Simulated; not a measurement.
## ZnInGaO4 (R3m): G0W0 against the exchange fraction of its start

Aim: G0W0 for ZnInGaO4 (R3m) as the exact-exchange fraction of the start is raised.

Method: G0W0 on a series of starts, plane waves, PAW.

### 1. The starting structure

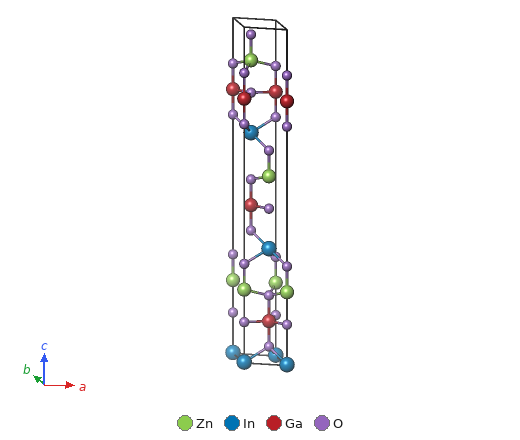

The starting structure, seen slightly off an axis (zinc green, indium blue, gallium red, oxygen purple). This picture shows the conventional cell, with its axes. Bonds to atoms that aren't drawn are left out. Some periodic images of atoms are drawn too.

The cell and positions are those that the Materials Project relaxed with its own functionals (PBE, PBE+U or r2SCAN), kept fixed.

### 2. Start PBE

Now the one-shot GW correction: screening in the RPA, then the self-energy of the levels asked for. This step takes PAW set soft_1 files.

This step: G0W0 on PBE, plane waves, PAW; PAW set soft_1.

File input.yaml:

```yaml
crystal:
  lattice:
    - [1.6803268679, 0.9701371695, 8.713405462]
    - [-1.6803268679, 0.9701371695, 8.713405462]
    - [0.0, -1.940274339, 8.713405462]
  atoms:
    - { symbol: Zn, position: [0.218382, 0.218382, 0.218382] }
    - { symbol: In, position: [0.002768, 0.002768, 0.002768] }
    - { symbol: Ga, position: [0.787034, 0.787034, 0.787034] }
    - { symbol: O, position: [0.295143, 0.295143, 0.295143] }
    - { symbol: O, position: [0.711358, 0.711358, 0.711358] }
    - { symbol: O, position: [0.121717, 0.121717, 0.121717] }
    - { symbol: O, position: [0.863599, 0.863599, 0.863599] }
kpoints:
  mp_grid: { grid: [6, 6, 6] }
hamiltonian:
  xc: pbe
  pseudopotentials: { kind: paw, paw: { folder: soft_1 } }
scf:
  occupations: { method: fixed }
gw:
  n_empty_bands: 355
  ecut_chi: 150.0
  qp_bands: [v2, c2]
  qp_kpoints: band_edges
  screening: { model: contour_deformation }
```

On the command line:

```
> dft run input.yaml --threads 3 --pin off --max-ram 92160MiB --backend cuda --events-out ev --progress --plain --runs-dir out --devices 1 --max-vram 13GiB
```

Numbers of over 12 decimals in the logs are rounded to 6 here.

The program printed:

```text
GPUs: using 1 of 1 available (devices: 1).
Engine: dft, x86_64-unknown-linux-gnu
Pseudopotentials: kind: paw
Pseudopotential: Zn, paw, valence charge 12, recommended cutoff 420 eV (normal), soft_1/Zn.paw
Pseudopotential: In, paw, valence charge 13, recommended cutoff 420 eV (normal), soft_1/In.paw
Pseudopotential: Ga, paw, valence charge 13, recommended cutoff 420 eV (normal), soft_1/Ga.paw
Pseudopotential: O, paw, valence charge 6, recommended cutoff 420 eV (normal), soft_1/O.paw
Functional definition: PBE
  parameter kappa = 0.804
  parameter beta = 0.066725
  exchange = pbe_x(kappa = kappa, mu = beta*pi^2/3)
  correlation = pbe_c(beta = beta)
device memory: the entry about to start is reckoned to put 2.5 GiB on a device that reports 40.7 GiB free (of which the cap on the GPU budget leaves the run 13.0 GiB)
GPU FFT provider: cuFFT
GPU libraries: cuBLAS 13.8.2, cuFFT 12.4.0, cuSOLVER 12.3.4
Crystal: 7 atoms, lattice volume = 85.225 Å³
Basis set: ecut = 420 eV, 1667 PW (Γ)
Bands: 38, of which v1, the nominal top of the filled ones, is band 31 counted from 1 (30 counted from 0)
Symmetry: 6 space group operations
Space group: R3m (ITA 160), of the structure as read, at distance tolerance 4.4e-5 Å
k-points: 32 of 216 (time reversal used)
Non-local potential: Zn, projectors of the file, l = 0: 2, l = 1: 2, l = 2: 3, l = 3: 1
Non-local potential: In, projectors of the file, l = 0: 2, l = 1: 2, l = 2: 2, l = 3: 1
Non-local potential: Ga, projectors of the file, l = 0: 2, l = 1: 2, l = 2: 3, l = 3: 1
Non-local potential: O, projectors of the file, l = 0: 2, l = 1: 2, l = 2: 1
PAW form: soft (Blöchl's): semilocal exchange-correlation on the pseudo side does not see the compensation charge
PAW one-centre angular grid: Zn, 590 points (default); XC on 64 Gauss nodes
PAW one-centre angular grid: In, 590 points (default); XC on 64 Gauss nodes
PAW one-centre angular grid: Ga, 590 points (default); XC on 64 Gauss nodes
PAW one-centre angular grid: O, 110 points (default); XC on 64 Gauss nodes
Initial density: superposition of atomic densities (chi_scale 0.1, normalization cell, long waves kept (reshape's long-wave potential 0.53 eV rms))
Initial wavefunctions: pseudopotential atomic-orbital guess
GPU buffer pool allocated for 216000 grid points (all kernels)
GPU transforms: local potential and band sums: pruned to the plane-wave sphere, on 60×60×60
Functional: x = pbe(κ = 0.804, μ = 0.219515), c = pbe(β = 0.066725)
SCF iter   1: F=—  HF=-14972.653179 eV  |F-HF|=—  |Δ(HF+E_count)|=         —  Δρ=9.64e-2  dr2=4.80e0  ethr=3.10e-3  ⟨swp⟩=4.0  Hψ=4295  notcnv=0  defer=152
preconditioner: auto → Resta (q_TF=auto, 2.587 Å⁻¹)  ε∞=4.8  [insulator: Δε(μ)=1.502 eV  Ē_g=16.284 eV  n_scr=30 (ndim 8)  ℏωp=31.7 eV  f_vac=0.002  ε∞_Penn≈4.8]
SCF iter   2: F=—  HF=-14971.468828 eV  |F-HF|=—  |Δ(HF+E_count)|=    1.18e0  Δρ=3.80e-2  dr2=8.64e-1  ethr=3.10e-3  ⟨swp⟩=2.0  Hψ=2437  notcnv=0  defer=125
SCF iter   3: F=—  HF=-14971.217349 eV  |F-HF|=—  |Δ(HF+E_count)|=   2.51e-1  Δρ=1.84e-2  dr2=2.30e-1  ethr=1.39e-3  ⟨swp⟩=2.0  Hψ=2069  notcnv=0  defer=158
SCF iter   4: F=—  HF=-14971.160513 eV  |F-HF|=—  |Δ(HF+E_count)|=   5.68e-2  Δρ=6.82e-3  dr2=2.88e-2  ethr=3.71e-4  ⟨swp⟩=2.0  Hψ=2050  notcnv=0  defer=160
SCF iter   5: F=—  HF=-14971.173868 eV  |F-HF|=—  |Δ(HF+E_count)|=   1.34e-2  Δρ=4.20e-3  dr2=9.41e-3  ethr=4.65e-5  ⟨swp⟩=2.0  Hψ=2420  notcnv=0  defer=160
SCF iter   6: F=—  HF=-14971.173579 eV  |F-HF|=—  |Δ(HF+E_count)|=   2.89e-4  Δρ=1.16e-3  dr2=9.62e-4  ethr=1.52e-5  ⟨swp⟩=2.0  Hψ=2091  notcnv=0  defer=160
SCF iter   7: F=—  HF=-14971.173939 eV  |F-HF|=—  |Δ(HF+E_count)|=   3.60e-4  Δρ=6.37e-4  dr2=2.71e-4  ethr=1.55e-6  ⟨swp⟩=2.0  Hψ=2080  notcnv=0  defer=160
SCF iter   8: F=—  HF=-14971.174162 eV  |F-HF|=—  |Δ(HF+E_count)|=   2.23e-4  Δρ=3.53e-4  dr2=8.40e-5  ethr=4.37e-7  ⟨swp⟩=2.0  Hψ=2176  notcnv=0  defer=160
[...]
k-point 1: bands = [... 27 lower, 7.0848, 7.0925, 7.4654, 7.6177, 10.4030, 12.4168, 13.2044, 14.4797, ... 3 higher]
  k-point 2: bands = [... 27 lower, 6.9067, 6.9372, 7.3363, 7.4226, 12.4093, 13.0033, 13.8880, 15.5182, ... 3 higher]
  k-point 31: bands = [... 27 lower, 7.0339, 7.0339, 7.8193, 7.8193, 10.2700, 10.6347, 12.9538, 13.8549, ... 3 higher]
--- G₀W₀: contour deformation, 7 samples at zero and on the imaginary axis and 3 off it, 216 q-points, 355 empty bands' worth ---
  eigenvalues of the whole cell's RPA ε∞ on this k-mesh (on a slab, of 1 + 4πα/V) = 4.6253, 4.8593, 4.8593; static W/v taken at q = 0 is 0.195606
  bands read: the sum over 386 bands ends inside a degenerate multiplet in 3 slots, whose members it reads at an even weight; the widest, k=0: bands 386 to 387 (counted from 1) at 1/2 each
  gw.qp_kpoints: band_edges: 32 of 32 stored k-points solved, in 1 pass; an edge of the gap read off the rows below is read off those points alone
  `?` marks the rows in doubt; gw_qp.tsv's column doubts and the gw_qp event give each row's grounds
    ik  band        ε_KS         Σx   Σc(E_QP)       V_xc       Z   E_QP_lin       E_QP  E_QP is
     0    30      7.8213   -33.4443     5.4511   -26.9976  0.7383     6.7501     6.8257  root ?
     0    31      7.8213   -33.4443     5.4511   -26.9976  0.7383     6.7501     6.8257  root ?
     0    32      8.8868   -11.7077    -3.1679   -15.3272  0.8115     9.3423     9.3383  root
     0    33     12.0181   -13.8389    -3.6912   -18.3139  0.7735    12.8287    12.8020  root
     1    30      7.4654   -29.9730     5.1032   -23.9911  0.7345     6.5472     6.5866  root
     1    31      7.6177   -32.7612     5.4130   -26.3602  0.7364     6.5575     6.6297  root ?
     1    32     10.4030   -13.6315    -3.0341   -17.2795  0.7907    11.0265    11.0168  root
     1    33     12.4168   -13.0986    -3.9592   -17.8737  0.7751    13.2625    13.2327  root
     2    30      7.3363   -29.6169     4.9549   -23.8321  0.7322     6.4748     6.5064  root
     2    31      7.4226   -30.2179     5.2183   -24.1136  0.7340     6.4959     6.5366  root
     2    32     12.4093   -12.7148    -3.9738   -17.5149  0.7812    13.2619    13.2356  root
     2    33     13.0033   -11.2000    -4.3177   -16.2865  0.7866    13.7948    13.7721  root
     3    30      7.3038   -28.5389     4.7760   -23.0011  0.7317     6.5182     6.5420  root
     3    31      7.5580   -30.5781     5.1845   -24.5168  0.7358     6.6437     6.6812  root
     3    32     12.9299   -10.4162    -4.3462   -15.4435  0.7997    13.6264    13.6109  root
     3    33     13.5690   -11.9945    -4.4825   -17.3662  0.7812    14.4965    14.4582  root
     4    30      7.5130   -29.8279     5.0575   -23.9148  0.7347     6.6223     6.6574  root
     4    31      7.6234   -32.6399     5.3823   -26.2767  0.7365     6.5741     6.6425  root ?
[...]
11    32     13.9730   -13.6950    -4.7298   -19.4224  0.7644    15.0474    14.9707  root ?
[...]
13    30      7.8207   -33.4347     5.4495   -26.9898  0.7383     6.7499     6.8254  root ?
    13    31      7.8207   -33.4347     5.4495   -26.9898  0.7383     6.7499     6.8254  root ?
[...]
14    31      7.6180   -32.7526     5.4118   -26.3531  0.7364     6.5582     6.6302  root ?
[...]
18    31      7.6291   -32.5235     5.3537   -26.1957  0.7366     6.5899     6.6550  root ?
[...]
24    32     13.9731   -13.6950    -4.7297   -19.4223  0.7644    15.0474    14.9707  root ?
[...]
26    30      7.8198   -33.4147     5.4463   -26.9736  0.7383     6.7496     6.8249  root ?
    26    31      7.8198   -33.4147     5.4463   -26.9736  0.7383     6.7496     6.8249  root ?
[...]
27    31      7.6240   -32.6244     5.3804   -26.2635  0.7365     6.5752     6.6434  root ?
[...]
29    31      7.6293   -32.5168     5.3530   -26.1899  0.7366     6.5904     6.6554  root ?
[...]
30    31      7.5510   -30.3095     5.0791   -24.3770  0.7358     6.6636     6.6977  root
    30    32     12.2822   -13.6671    -3.8463   -18.3435  0.7760    13.1403    13.1123  root
    30    33     12.5860   -11.9730    -4.0139   -16.8010  0.7793    13.4257    13.4001  root
    31    30      7.8193   -33.4052     5.4447   -26.9658  0.7383     6.7494     6.8246  root ?
    31    31      7.8193   -33.4052     5.4447   -26.9658  0.7383     6.7494     6.8246  root ?
    31    32     10.2700   -14.6432    -2.7620   -17.9472  0.7837    10.8211    10.8119  root
    31    33     10.6347   -13.5373    -2.9979   -17.1310  0.7830    11.2424    11.2306  root
[key lines of the parts left out:]
SCF converged after 12 iterations
Free energy (F): -14971.174183 eV
Fermi energy:    7.821268 eV
```

Wall time 12 min (1 × NVIDIA H100 80GB HBM3 (shared by 6 runs) with 3 threads of AMD EPYC 7R13 (Zen 3), shared host); peak memory 2.5 GiB; 21 min of CPU time.

In the SCF lines HF is the Harris–Foulkes energy and dr2 the Hartree energy of the density residual, in eV; the loop may stop once dr2 is under the threshold and the program's other checks hold. Hψ counts applications of the Hamiltonian.

This step gave:

```yaml
bands_summed: 386
rpa_eps_infinity_on_this_mesh_eigenvalues: 4.625, 4.859, 4.859
plane_waves_in_the_screening_matrix: 347
q_points_in_the_mesh: 216
g0w0_gap_on_the_mesh: 2.513 eV
k_of_the_valence_top: 0, 0, 0
k_of_the_conduction_bottom: 0, 0, 0
starting_gap_on_the_mesh: 1.066 eV
z_at_the_valence_top: 0.7383
z_at_the_conduction_bottom: 0.8115
least_direct_g0w0_gap_on_the_computed_points: 2.513 eV
```

The gap on the mesh goes from 1.07 eV to 2.51 eV, a correction of +1.45 eV. The program marks an edge row as in doubt. Between the two edge states, bare exchange in place of the xc potential would open the gap by 10.07 eV, and correlation takes back 8.62 eV.

### 3. Start PBE with 20 % screened exact exchange

The share of exact exchange in the start is moved, to follow start and result together. These starts are built on PBE, whatever the semilocal base run was.

This step: G0W0 on PBE with a share 0.2 of screened exact exchange (omega 0.2078 1/A), plane waves, PAW; PAW set soft_1.

input.yaml: that of step 2 with these lines changed.

```diff
@@ -16,3 +16,6 @@
 hamiltonian:
-  xc: pbe
+  xc:
+    exchange: pbe
+    correlation: pbe
+    exx: { coeff: 0.2, omega: 0.2078 }
   pseudopotentials: { kind: paw, paw: { folder: soft_1 } }
```

The program printed:

```text
GPUs: using 1 of 1 available (devices: 1).
[...]
davidson cushion auto → on  (no smearing: the cushion is to keep the highest requested band from converging to the state above it; pin scf.eigensolver.cushion to override)
[...]
GPU FFT provider: cuFFT
GPU libraries: cuBLAS 13.8.2, cuFFT 12.4.0, cuSOLVER 12.3.4
Crystal: 7 atoms, lattice volume = 85.225 Å³
Basis set: ecut = 420 eV, 1667 PW (Γ)
Bands: 38, of which v1, the nominal top of the filled ones, is band 31 counted from 1 (30 counted from 0)
Symmetry: 6 space group operations
[...]
k-points: 32 of 216 (time reversal used)
[...]
GPU buffer pool allocated for 216000 grid points (all kernels)
[...]
SCF iter   1: F=—  HF=-14972.558818 eV  |F-HF|=—  |Δ(HF+E_count)|=         —  Δρ=9.88e-2  dr2=4.92e0  ethr=1.00e-1  ⟨swp⟩=5.7  Hψ=3823  notcnv=0
[...]
0    30      6.8057   -31.9186     4.6630   -26.8591  0.7802     6.4073     6.4092  root
     0    31      6.8057   -31.9186     4.6630   -26.8591  0.7802     6.4073     6.4092  root
     0    32      9.1908   -10.9856    -3.2710   -14.7053  0.8446     9.6405     9.6394  root
     0    33     12.4188   -12.8921    -3.6031   -17.2046  0.8176    13.1335    13.1283  root
     1    30      6.4788   -28.8362     4.4544   -24.0755  0.7766     6.1714     6.1725  root
     1    31      6.6046   -31.1370     4.6110   -26.1389  0.7785     6.2156     6.2174  root
     1    32     10.6934   -12.5059    -3.1804   -16.2957  0.8301    11.3054    11.3028  root
     1    33     12.8651   -12.2555    -3.8086   -16.7732  0.8178    13.5795    13.5742  root
[...]
31    30      6.8057   -31.8598     4.6528   -26.8118  0.7803     6.4086     6.4105  root
    31    31      6.8057   -31.8598     4.6528   -26.8118  0.7803     6.4086     6.4105  root
    31    32     10.4910   -13.3211    -3.0068   -16.9103  0.8272    11.0759    11.0734  root
    31    33     10.9186   -12.1751    -3.1388   -15.9234  0.8287    11.5313    11.5281  root
[key lines of the parts left out:]
Free energy (F): -14974.107428 eV
Fermi energy:    6.805690 eV
```

Elapsed: 7.2 min, on 1 × NVIDIA H100 80GB HBM3 (shared by 6 runs) with 3 threads; peak memory 3.4 GiB; 12 min of CPU time.

Numbers from this step:

* bands summed: 386
* RPA ε∞ on this mesh (eigenvalues): 3.549, 3.611, 3.611
* plane waves in the screening matrix: 347
* q-points in the mesh: 216
* G0W0 gap on the mesh: 3.229 eV
* k of the valence top: -0.5, -0.5, -0.5
* k of the conduction bottom: 0, 0, 0
* starting gap on the mesh: 2.385 eV
* Z at the valence top: 0.7803
* Z at the conduction bottom: 0.8446
* least direct G0W0 gap on the computed points: 3.230 eV

Against the run with 6×6×6 mesh, 355 empty bands, screening to 150 eV, PAW set soft_1 files on PBE, the gap moves by +0.72 eV, while the start moved by +1.32 eV.

(Part 1 of 2 ends here.)

[Paths, hosts, dates, memory and timing lines, banners, echoed tables and standing remarks are left out of the program output.]

[Logs are printed without paths, hosts, clocks, repeated set-up lines and the standing remarks that a program may print on its own settings, such as how far it seeks lower states.]

[Runs of the session that timed out or met a known fault of the program may be left out.]

[Cells called generated may have been cut or substituted from an entry of the Crystallography Open Database or the Materials Project.]

[Hosts, paths, dates, database ids (printed as entryN), source tags and the programs' standing remarks are cut or masked in the printed files.]
